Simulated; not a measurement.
# C5H15O5Ta: one molecule under many settings

Aim: run C5H15O5Ta under a spread of inputs, and see what each costs and gives.

Method: the settings change from run to run; program: unnamed code, Gaussian basis.

**1. The relaxed structure**

The geometry comes from an earlier relaxation with PBE0-D4 in a triple-zeta def2 set; it is a stationary point, not always the lowest conformer. Ta takes a core potential in def2 sets; no spin-orbit term is included.

26 atoms, charge 0, spin multiplicity 1.

Atoms are counted from 1 here; the program's logs count them from 0.

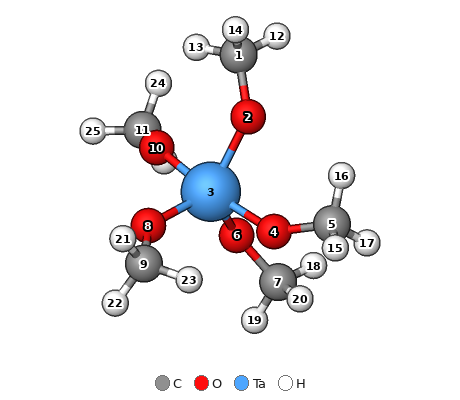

The structure; carbon grey, oxygen red, tantalum blue, hydrogen white; atoms are numbered from 1 in the order of the file.

**2. LC-wPBE/def2-TZVPP**

This run has a point charge of 0.50 e beside it.

Contents of in.yaml:

```yaml
crystal:
  periodic: [false, false, false]
  atoms:
    - {symbol: C, position_ang: [0.060831, -2.954320, -0.596336]}
    - {symbol: O, position_ang: [-0.455558, -1.737031, -0.143920]}
    - {symbol: Ta, position_ang: [0.262002, 0.008648, 0.201919]}
    - {symbol: O, position_ang: [-1.550980, 0.524948, 0.579590]}
    - {symbol: C, position_ang: [-2.881300, 0.193349, 0.362040]}
    - {symbol: O, position_ang: [0.351078, 1.376938, -1.139684]}
    - {symbol: C, position_ang: [-0.472982, 2.422907, -1.561606]}
    - {symbol: O, position_ang: [0.827895, 0.416213, 1.964871]}
    - {symbol: C, position_ang: [0.258348, 0.881039, 3.154473]}
    - {symbol: O, position_ang: [1.978261, -0.559674, -0.409883]}
    - {symbol: C, position_ang: [2.914317, -0.542763, -1.432844]}
    - {symbol: H, position_ang: [-0.337768, -3.186731, -1.589658]}
    - {symbol: H, position_ang: [1.154328, -2.929350, -0.652430]}
    - {symbol: H, position_ang: [-0.235610, -3.756370, 0.087242]}
    - {symbol: H, position_ang: [-3.477230, 0.405682, 1.256177]}
    - {symbol: H, position_ang: [-2.971673, -0.873362, 0.123888]}
    - {symbol: H, position_ang: [-3.300429, 0.771919, -0.469998]}
    - {symbol: H, position_ang: [-0.771369, 2.267468, -2.603829]}
    - {symbol: H, position_ang: [0.070990, 3.371148, -1.499926]}
    - {symbol: H, position_ang: [-1.374145, 2.496261, -0.943249]}
    - {symbol: H, position_ang: [0.358013, 0.120541, 3.934913]}
    - {symbol: H, position_ang: [0.778998, 1.785216, 3.484009]}
    - {symbol: H, position_ang: [-0.803326, 1.112006, 3.015981]}
    - {symbol: H, position_ang: [2.864452, -1.462617, -2.027486]}
    - {symbol: H, position_ang: [3.924222, -0.459496, -1.017771]}
    - {symbol: H, position_ang: [2.734532, 0.311430, -2.096784]}
basis:
  gaussian: {orbitals: def2-TZVPP, point_charges: [{charge: 0.50, position_ang: [8.525, -0.688, -0.499]}]}
hamiltonian: {xc: {name: LC-wPBE}}
output: {forces: true}
```

Started as:

```bash
> dft run in.yaml --threads 11 --pin off --events-out ev --progress --plain --max-ram 120832MiB --backend cuda --devices 0, --max-vram 75GiB
```

Standard output (excerpt; [...] marks lines left out):

```text
Functional definition: LC-wPBE
  name "LC-wPBE"
  cite "Vydrov & Scuseria, J. Chem. Phys. 125, 234109 (2006) doi:10.1063/1.2409292"
  cite "Heyd & Scuseria, J. Chem. Phys. 120, 7274 (2004) doi:10.1063/1.1668634"
  cite "Ernzerhof & Perdew, J. Chem. Phys. 109, 3313 (1998) doi:10.1063/1.476928"
  cite "Perdew, Burke & Ernzerhof, Phys. Rev. Lett. 77, 3865 (1996) doi:10.1103/PhysRevLett.77.3865"
  parent pbe
[...]
2877 factors; their error is unknown
916 factors; integrals over basis functions are off by at most 2.0e-5 eV
[...]
mean field -17220.55878491 eV, -632.8438628314 hartree, gradient 1.6e-5 eV, S^2 0.000000; 0 other end points of the search recorded, 0 dependent functions left out
[...]
reference -17220.55878492 eV, -632.8438628318 hartree; 49, 49 occupied and 527, 527 virtual orbitals, 2877 factors
Total energy: -17220.55878492 eV, -632.8438628318 hartree
Atom 0 at     0.060831    -2.954320    -0.596336 Å, force     0.004857    -0.197216    -0.059200 eV/Å
Atom 1 at    -0.455558    -1.737031    -0.143920 Å, force     0.173589     0.249761     0.039675 eV/Å
Atom 2 at     0.262002     0.008648     0.201919 Å, force    -0.433215     0.118419     0.111543 eV/Å
Atom 3 at    -1.550980     0.524948     0.579590 Å, force     0.397778    -0.038763    -0.051331 eV/Å
Atom 4 at    -2.881300     0.193349     0.362040 Å, force    -0.296847    -0.054471    -0.026232 eV/Å
[...]
Atom 10 at     2.914317    -0.542763    -1.432844 Å, force    -0.002724    -0.000887    -0.092161 eV/Å
Atom 11 at    -0.337768    -3.186731    -1.589658 Å, force     0.030338     0.020635     0.087662 eV/Å
Atom 12 at     1.154328    -2.929350    -0.652430 Å, force    -0.083792     0.004773     0.009586 eV/Å
Atom 13 at    -0.235610    -3.756370     0.087242 Å, force     0.024376     0.066225    -0.060517 eV/Å
Atom 14 at    -3.477230     0.405682     1.256177 Å, force     0.056091    -0.021383    -0.076661 eV/Å
Atom 15 at    -2.971673    -0.873362     0.123888 Å, force     0.010291     0.098685     0.025845 eV/Å
Atom 16 at    -3.300429     0.771919    -0.469998 Å, force     0.048915    -0.049150     0.076521 eV/Å
Atom 17 at    -0.771369     2.267468    -2.603829 Å, force     0.026490     0.010514     0.092591 eV/Å
Atom 18 at     0.070990     3.371148    -1.499926 Å, force    -0.045692    -0.079727    -0.004517 eV/Å
Atom 19 at    -1.374145     2.496261    -0.943249 Å, force     0.090159    -0.016869    -0.051258 eV/Å
Atom 20 at     0.358013     0.120541     3.934913 Å, force    -0.010635     0.062758    -0.066446 eV/Å
Atom 21 at     0.778998     1.785216     3.484009 Å, force    -0.044948    -0.071968    -0.027211 eV/Å
Atom 22 at    -0.803326     1.112006     3.015981 Å, force     0.102565    -0.025011     0.002098 eV/Å
Atom 23 at     2.864452    -1.462617    -2.027486 Å, force     0.003237     0.073637     0.042597 eV/Å
Atom 24 at     3.924222    -0.459496    -1.017771 Å, force    -0.035313     0.007296    -0.011595 eV/Å
Atom 25 at     2.734532     0.311430    -2.096784 Å, force     0.026226    -0.070534     0.051364 eV/Å
Dipole moment:    -0.318178     0.026638    -0.067803 e Å
```

It took 2.6 s on 1 × H100 with 11 threads of AMD EPYC 7R13, shared host; peak host memory 1.3 GiB.

Largest force 0.463 eV/Å, dipole 1.57 D.

**3. PBE0/def2-SVP**

Options: atoms shaken by 0.03 Å, D3(BJ) dispersion.

Contents of in.yaml:

```yaml
crystal:
  periodic: [false, false, false]
  atoms:
    - {symbol: C, position_ang: [0.106805, -2.947727, -0.596103]}
    - {symbol: O, position_ang: [-0.389450, -1.731974, -0.149423]}
    - {symbol: Ta, position_ang: [0.262343, -0.049945, 0.210163]}
    - {symbol: O, position_ang: [-1.505318, 0.518999, 0.581953]}
    - {symbol: C, position_ang: [-2.880150, 0.182887, 0.324110]}
    - {symbol: O, position_ang: [0.366503, 1.401794, -1.153886]}
    - {symbol: C, position_ang: [-0.411098, 2.410716, -1.617628]}
    - {symbol: O, position_ang: [0.747446, 0.395201, 1.955229]}
    - {symbol: C, position_ang: [0.253818, 0.924734, 3.207027]}
    - {symbol: O, position_ang: [1.957672, -0.498592, -0.382216]}
    - {symbol: C, position_ang: [2.912546, -0.560570, -1.407529]}
    - {symbol: H, position_ang: [-0.368423, -3.175317, -1.627331]}
    - {symbol: H, position_ang: [1.142362, -2.893480, -0.662488]}
    - {symbol: H, position_ang: [-0.249066, -3.804648, 0.068642]}
    - {symbol: H, position_ang: [-3.519105, 0.412006, 1.241461]}
    - {symbol: H, position_ang: [-2.936205, -0.874309, 0.081375]}
    - {symbol: H, position_ang: [-3.253123, 0.751397, -0.463627]}
    - {symbol: H, position_ang: [-0.806440, 2.255664, -2.601229]}
    - {symbol: H, position_ang: [0.066672, 3.371556, -1.526351]}
    - {symbol: H, position_ang: [-1.362398, 2.470963, -0.906360]}
    - {symbol: H, position_ang: [0.382451, 0.118237, 3.995931]}
    - {symbol: H, position_ang: [0.835877, 1.709167, 3.516310]}
    - {symbol: H, position_ang: [-0.804829, 1.077271, 3.020834]}
    - {symbol: H, position_ang: [2.899343, -1.518232, -2.008530]}
    - {symbol: H, position_ang: [3.957151, -0.466580, -1.019969]}
    - {symbol: H, position_ang: [2.771575, 0.277998, -2.113803]}
basis:
  gaussian: {orbitals: def2-SVP}
hamiltonian: {xc: {name: PBE0}, dispersion: d3bj}
output: {forces: true}
```

Started as:

```bash
> dft run in.yaml --threads 11 --pin off --events-out ev --progress --plain --max-ram 120832MiB --backend cpu
```

Standard output (excerpt; [...] marks lines left out):

```text
Functional definition: PBE0
  name "PBE0"
  cite "Adamo & Barone, J. Chem. Phys. 110, 6158 (1999) doi:10.1063/1.478522"
  cite "Perdew, Burke & Ernzerhof, Phys. Rev. Lett. 77, 3865 (1996) doi:10.1103/PhysRevLett.77.3865"
  parent pbe
[...]
2465 factors; integrals over basis functions are off by at most 1.5e-3 eV
[...]
mean field -17191.52888436 eV, -631.7770336634 hartree, gradient 3.3e-5 eV, S^2 0.000000; 0 other end points of the search recorded, 0 dependent functions left out
[...]
reference -17191.52893189 eV, -631.7770354100 hartree; 49, 49 occupied and 198, 198 virtual orbitals, 2465 factors
Total energy: -17192.08875575 eV, -631.7976085576 hartree
Atom 0 at     0.106805    -2.947727    -0.596103 Å, force    -3.857849    -1.277360    -0.823580 eV/Å
Atom 1 at    -0.389450    -1.731974    -0.149423 Å, force    -0.941006    -2.138784    -0.209811 eV/Å
[...]
Atom 16 at    -3.253123     0.751397    -0.463627 Å, force    -0.817949     1.317609    -1.895746 eV/Å
Atom 17 at    -0.806440     2.255664    -2.601229 Å, force    -0.116826    -0.185148    -1.253442 eV/Å
Atom 18 at     0.066672     3.371556    -1.526351 Å, force     0.568372     0.841579    -0.183908 eV/Å
Atom 19 at    -1.362398     2.470963    -0.906360 Å, force     1.317763     0.223623    -1.311231 eV/Å
Atom 20 at     0.382451     0.118237     3.995931 Å, force    -0.260179     0.631644    -0.669375 eV/Å
Atom 21 at     0.835877     1.709167     3.516310 Å, force     1.395115     2.779265     0.642710 eV/Å
Atom 22 at    -0.804829     1.077271     3.020834 Å, force    -0.492013     0.699994     0.434163 eV/Å
Atom 23 at     2.899343    -1.518232    -2.008530 Å, force    -0.319855     0.570859     0.594739 eV/Å
Atom 24 at     3.957151    -0.466580    -1.019969 Å, force    -0.524513    -0.053089     0.122971 eV/Å
Atom 25 at     2.771575     0.277998    -2.113803 Å, force    -0.185584    -0.028908     0.056262 eV/Å
Dipole moment:    -0.157304    -0.280258     0.005575 e Å
```

It took 3.1 s on 11 threads of AMD EPYC 7R13, shared host; peak memory 1 GiB.

Largest force 5.073 eV/Å, dipole 1.54 D.

**4. wPBEh/def2-TZVP**

Set apart from the defaults: relativity set to none.

Contents of in.yaml:

```yaml
crystal:
  periodic: [false, false, false]
  atoms:
    - {symbol: C, position_ang: [0.060831, -2.954320, -0.596336]}
    - {symbol: O, position_ang: [-0.455558, -1.737031, -0.143920]}
    - {symbol: Ta, position_ang: [0.262002, 0.008648, 0.201919]}
    - {symbol: O, position_ang: [-1.550980, 0.524948, 0.579590]}
    - {symbol: C, position_ang: [-2.881300, 0.193349, 0.362040]}
    - {symbol: O, position_ang: [0.351078, 1.376938, -1.139684]}
    - {symbol: C, position_ang: [-0.472982, 2.422907, -1.561606]}
    - {symbol: O, position_ang: [0.827895, 0.416213, 1.964871]}
    - {symbol: C, position_ang: [0.258348, 0.881039, 3.154473]}
    - {symbol: O, position_ang: [1.978261, -0.559674, -0.409883]}
    - {symbol: C, position_ang: [2.914317, -0.542763, -1.432844]}
    - {symbol: H, position_ang: [-0.337768, -3.186731, -1.589658]}
    - {symbol: H, position_ang: [1.154328, -2.929350, -0.652430]}
    - {symbol: H, position_ang: [-0.235610, -3.756370, 0.087242]}
    - {symbol: H, position_ang: [-3.477230, 0.405682, 1.256177]}
    - {symbol: H, position_ang: [-2.971673, -0.873362, 0.123888]}
    - {symbol: H, position_ang: [-3.300429, 0.771919, -0.469998]}
    - {symbol: H, position_ang: [-0.771369, 2.267468, -2.603829]}
    - {symbol: H, position_ang: [0.070990, 3.371148, -1.499926]}
    - {symbol: H, position_ang: [-1.374145, 2.496261, -0.943249]}
    - {symbol: H, position_ang: [0.358013, 0.120541, 3.934913]}
    - {symbol: H, position_ang: [0.778998, 1.785216, 3.484009]}
    - {symbol: H, position_ang: [-0.803326, 1.112006, 3.015981]}
    - {symbol: H, position_ang: [2.864452, -1.462617, -2.027486]}
    - {symbol: H, position_ang: [3.924222, -0.459496, -1.017771]}
    - {symbol: H, position_ang: [2.734532, 0.311430, -2.096784]}
basis:
  gaussian: {orbitals: def2-TZVP}
hamiltonian: {xc: {name: wPBEh}, pseudopotentials: {relativity: none}}
output: {forces: true}
```

Started as:

```bash
> dft run in.yaml --threads 11 --pin off --events-out ev --progress --plain --max-ram 120832MiB --backend cuda --devices 0, --max-vram 75GiB
```

Standard output (excerpt; [...] marks lines left out):

```text
Functional definition: wPBEh
  name "wPBEh"
  cite "Heyd, Scuseria & Ernzerhof, J. Chem. Phys. 118, 8207 (2003) doi:10.1063/1.1564060"
  cite "Krukau, Vydrov, Izmaylov & Scuseria, J. Chem. Phys. 125, 224106 (2006) doi:10.1063/1.2404663"
  cite "Heyd & Scuseria, J. Chem. Phys. 120, 7274 (2004) doi:10.1063/1.1668634"
  cite "Ernzerhof & Perdew, J. Chem. Phys. 109, 3313 (1998) doi:10.1063/1.476928"
  cite "Perdew, Burke & Ernzerhof, Phys. Rev. Lett. 77, 3865 (1996) doi:10.1103/PhysRevLett.77.3865"
  parent pbe
[...]
2723 factors; their error is unknown
191 factors; integrals over basis functions are off by at most 2.7e-7 eV
[...]
mean field -17212.41537555 eV, -632.5445980574 hartree, gradient 5.0e-5 eV, S^2 0.000000; 0 other end points of the search recorded, 0 dependent functions left out
[...]
Atom 16 at    -3.300429     0.771919    -0.469998 Å, force    -0.002871    -0.005432     0.008931 eV/Å
Atom 17 at    -0.771369     2.267468    -2.603829 Å, force     0.002214     0.005356     0.006662 eV/Å
Atom 18 at     0.070990     3.371148    -1.499926 Å, force    -0.006034    -0.005416    -0.002996 eV/Å
Atom 19 at    -1.374145     2.496261    -0.943249 Å, force     0.006866     0.001562    -0.005683 eV/Å
Atom 20 at     0.358013     0.120541     3.934913 Å, force    -0.000207     0.008177    -0.002595 eV/Å
Atom 21 at     0.778998     1.785216     3.484009 Å, force    -0.004141    -0.007185     0.001422 eV/Å
Atom 22 at    -0.803326     1.112006     3.015981 Å, force     0.009293    -0.001012     0.004110 eV/Å
Atom 23 at     2.864452    -1.462617    -2.027486 Å, force     0.006447     0.008581     0.002168 eV/Å
Atom 24 at     3.924222    -0.459496    -1.017771 Å, force    -0.004916    -0.001483    -0.007058 eV/Å
Atom 25 at     2.734532     0.311430    -2.096784 Å, force     0.005332    -0.007466     0.004154 eV/Å
Dipole moment:    -0.170180     0.009032    -0.086160 e Å
```

Run time: 2.4 s. Hardware: 1 × H100 with 11 threads of AMD EPYC 7R13, shared host; peak host memory 1.1 GiB.

Largest force 0.083 eV/Å, dipole 0.92 D.

**5. wB97X/ANO-RCC-VTZP**

Changes to in.yaml since step 4:

```diff
@@ -30,4 +30,3 @@
 basis:
-  gaussian: {orbitals: def2-TZVP}
-hamiltonian: {xc: {name: wPBEh}, pseudopotentials: {relativity: none}}
-output: {forces: true}
+  gaussian: {orbitals: ANO-RCC-VTZP}
+hamiltonian: {xc: {name: wB97X}}
```

Same command.

Standard output (excerpt; [...] marks lines left out):

```text
Functional definition: wB97X
  name "wB97X"
  cite "Chai & Head-Gordon, J. Chem. Phys. 128, 084106 (2008) doi:10.1063/1.2834918"
  cite "Becke, J. Chem. Phys. 107, 8554 (1997) doi:10.1063/1.475007"
[...]
  # The coefficients of nought are those of the uniform gas.
[...]
      + exact_x_lr(omega)
[...]
      + integral(e_c_pw_opposite_spin*poly(b97_u_opposite, 1, cos1, cos2, cos3, cos4))
4200 factors; their error is unknown
983 factors; integrals over basis functions are off by at most 6.9e-6 eV
[...]
mean field -440395.18341078 eV, -16184.2244797695 hartree, gradient 4.0e-5 eV, S^2 0.000000; 0 other end points of the search recorded, 0 dependent functions left out
reference -440395.18328714 eV, -16184.2244752256 hartree; 79, 79 occupied and 535, 535 virtual orbitals, 4200 factors
Total energy: -440395.18328714 eV, -16184.2244752256 hartree
Relativity: scalar
```

It took 12 s on 1 × H100 with 11 threads of AMD EPYC 7R13, shared host; peak host memory 2.1 GiB.

**6. PBE0-DH/def2-TZVPP**

This run has multiplicity 3, high accuracy.

Changes to in.yaml since step 5:

```diff
@@ -30,3 +30,6 @@
 basis:
-  gaussian: {orbitals: ANO-RCC-VTZP}
-hamiltonian: {xc: {name: wB97X}}
+  gaussian: {orbitals: def2-TZVPP}
+magnetization: {spin_polarized: true, initial_magnetization: 2}
+hamiltonian: {xc: {name: PBE0-DH}}
+accuracy: high
+output: {forces: true}
```

The command is unchanged.

Standard output (excerpt; [...] marks lines left out):

```text
Functional definition: PBE0-DH
  name "PBE0-DH"
  cite "Brémond & Adamo, J. Chem. Phys. 135, 024106 (2011) doi:10.1063/1.3604569"
  cite "Perdew, Burke & Ernzerhof, Phys. Rev. Lett. 77, 3865 (1996) doi:10.1103/PhysRevLett.77.3865"
[...]
10704 factors; integrals over basis functions are off by at most 6.2e-6 eV
[...]
mean field -17194.21108608 eV, -631.8756027584 hartree, gradient 5.6e-8 eV, S^2 2.009395; 6 other end points of the search recorded, 0 dependent functions left out
10 core orbitals not correlated: weight in the atoms' cores, before any rotation towards them, 1.000 or more for the frozen orbitals, at most 0.000 for the correlated occupied ones
reference -17194.21108938 eV, -631.8756028799 hartree; 40, 38 occupied and 526, 528 virtual orbitals, 10704 factors
second order -81.39225286 eV of doubles, -0.00000000 eV of singles
[...]
Atom 16 at    -3.300429     0.771919    -0.469998 Å, force     0.382582     0.117850    -0.143144 eV/Å
Atom 17 at    -0.771369     2.267468    -2.603829 Å, force    -0.029222     0.081917     0.116279 eV/Å
Atom 18 at     0.070990     3.371148    -1.499926 Å, force    -0.119002    -0.092613    -0.008378 eV/Å
Atom 19 at    -1.374145     2.496261    -0.943249 Å, force     0.025722     0.237715    -0.177659 eV/Å
Atom 20 at     0.358013     0.120541     3.934913 Å, force    -0.054103     0.125794    -0.065574 eV/Å
Atom 21 at     0.778998     1.785216     3.484009 Å, force    -0.115685    -0.101149    -0.001337 eV/Å
Atom 22 at    -0.803326     1.112006     3.015981 Å, force     0.102100     0.035395     0.151464 eV/Å
Atom 23 at     2.864452    -1.462617    -2.027486 Å, force    -0.001542     0.084522     0.028310 eV/Å
Atom 24 at     3.924222    -0.459496    -1.017771 Å, force    -0.079847     0.029221    -0.087668 eV/Å
Atom 25 at     2.734532     0.311430    -2.096784 Å, force     0.112428    -0.030578    -0.059497 eV/Å
Dipole moment:    -1.152411     0.185531     0.047042 e Å
```

It took 36 s on 1 × H100 with 11 threads of AMD EPYC 7R13, shared host; peak host memory 19 GiB.

Largest force 6.194 eV/Å, dipole 5.61 D, ⟨S²⟩ 2.009.

**7. HSE06/x2c-TZVPPall**

Options: coordinates scaled by 1.12, a grid of angular degree 23.

Contents of in.yaml:

```yaml
crystal:
  periodic: [false, false, false]
  atoms:
    - {symbol: C, position_ang: [0.068131, -3.308839, -0.667896]}
    - {symbol: O, position_ang: [-0.510225, -1.945475, -0.161191]}
    - {symbol: Ta, position_ang: [0.293442, 0.009686, 0.226149]}
    - {symbol: O, position_ang: [-1.737098, 0.587942, 0.649140]}
    - {symbol: C, position_ang: [-3.227056, 0.216551, 0.405485]}
    - {symbol: O, position_ang: [0.393208, 1.542171, -1.276446]}
    - {symbol: C, position_ang: [-0.529740, 2.713656, -1.748999]}
    - {symbol: O, position_ang: [0.927243, 0.466158, 2.200656]}
    - {symbol: C, position_ang: [0.289350, 0.986763, 3.533009]}
    - {symbol: O, position_ang: [2.215653, -0.626835, -0.459069]}
    - {symbol: C, position_ang: [3.264035, -0.607894, -1.604785]}
    - {symbol: H, position_ang: [-0.378300, -3.569139, -1.780417]}
    - {symbol: H, position_ang: [1.292847, -3.280872, -0.730722]}
    - {symbol: H, position_ang: [-0.263883, -4.207134, 0.097711]}
    - {symbol: H, position_ang: [-3.894498, 0.454364, 1.406918]}
    - {symbol: H, position_ang: [-3.328274, -0.978165, 0.138755]}
    - {symbol: H, position_ang: [-3.696480, 0.864549, -0.526398]}
    - {symbol: H, position_ang: [-0.863933, 2.539564, -2.916288]}
    - {symbol: H, position_ang: [0.079509, 3.775685, -1.679917]}
    - {symbol: H, position_ang: [-1.539042, 2.795812, -1.056439]}
    - {symbol: H, position_ang: [0.400974, 0.135006, 4.407102]}
    - {symbol: H, position_ang: [0.872478, 1.999441, 3.902090]}
    - {symbol: H, position_ang: [-0.899725, 1.245446, 3.377898]}
    - {symbol: H, position_ang: [3.208186, -1.638131, -2.270784]}
    - {symbol: H, position_ang: [4.395129, -0.514635, -1.139903]}
    - {symbol: H, position_ang: [3.062676, 0.348802, -2.348398]}
basis:
  gaussian: {orbitals: x2c-TZVPPall, final_grid: {core_spheres: 8, valence_spheres: 7, degree: 23}}
hamiltonian: {xc: {name: HSE06}}
output: {forces: true}
```

Launched as before.

Standard output (excerpt; [...] marks lines left out):

```text
Functional definition: HSE06
  name "HSE06"
  cite "Heyd, Scuseria & Ernzerhof, J. Chem. Phys. 118, 8207 (2003) doi:10.1063/1.1564060"
  cite "Krukau, Vydrov, Izmaylov & Scuseria, J. Chem. Phys. 125, 224106 (2006) doi:10.1063/1.2404663"
  cite "Heyd & Scuseria, J. Chem. Phys. 120, 7274 (2004) doi:10.1063/1.1668634"
  cite "Ernzerhof & Perdew, J. Chem. Phys. 109, 3313 (1998) doi:10.1063/1.476928"
  cite "Perdew, Burke & Ernzerhof, Phys. Rev. Lett. 77, 3865 (1996) doi:10.1103/PhysRevLett.77.3865"
  parent pbe
[...]
  # The whole range is PBE's own exchange, as in plane waves. The composition of these papers is wPBEh.
[...]
3506 factors; their error is unknown
226 factors; integrals over basis functions are off by at most 3.4e-7 eV
[...]
Atom 16 at    -3.696480     0.864549    -0.526398 Å, force     1.449601    -1.587729     2.409300 eV/Å
Atom 17 at    -0.863933     2.539564    -2.916288 Å, force     1.019483     0.215073     3.074928 eV/Å
Atom 18 at     0.079509     3.775685    -1.679917 Å, force    -1.377523    -2.941309    -0.076292 eV/Å
Atom 19 at    -1.539042     2.795812    -1.056439 Å, force     2.702904    -0.382125    -1.708464 eV/Å
Atom 20 at     0.400974     0.135006     4.407102 Å, force    -0.170559     2.078432    -2.504694 eV/Å
Atom 21 at     0.872478     1.999441     3.902090 Å, force    -1.371863    -2.695773    -1.219181 eV/Å
Atom 22 at    -0.899725     1.245446     3.377898 Å, force     3.140316    -0.741079     0.208412 eV/Å
Atom 23 at     3.208186    -1.638131    -2.270784 Å, force    -0.050810     2.620072     1.899221 eV/Å
Atom 24 at     4.395129    -0.514635    -1.139903 Å, force    -3.118870    -0.241180    -0.943502 eV/Å
Atom 25 at     3.062676     0.348802    -2.348398 Å, force     0.379036    -2.469690     2.064684 eV/Å
Dipole moment:    -0.224179     0.011703    -0.123071 e Å
```

Wall time 4.3 s (1 × H100 with 11 threads of AMD EPYC 7R13, shared host); peak host memory 1.9 GiB.

Largest force 3.267 eV/Å, dipole 1.23 D.

[end of part 1 of 2]
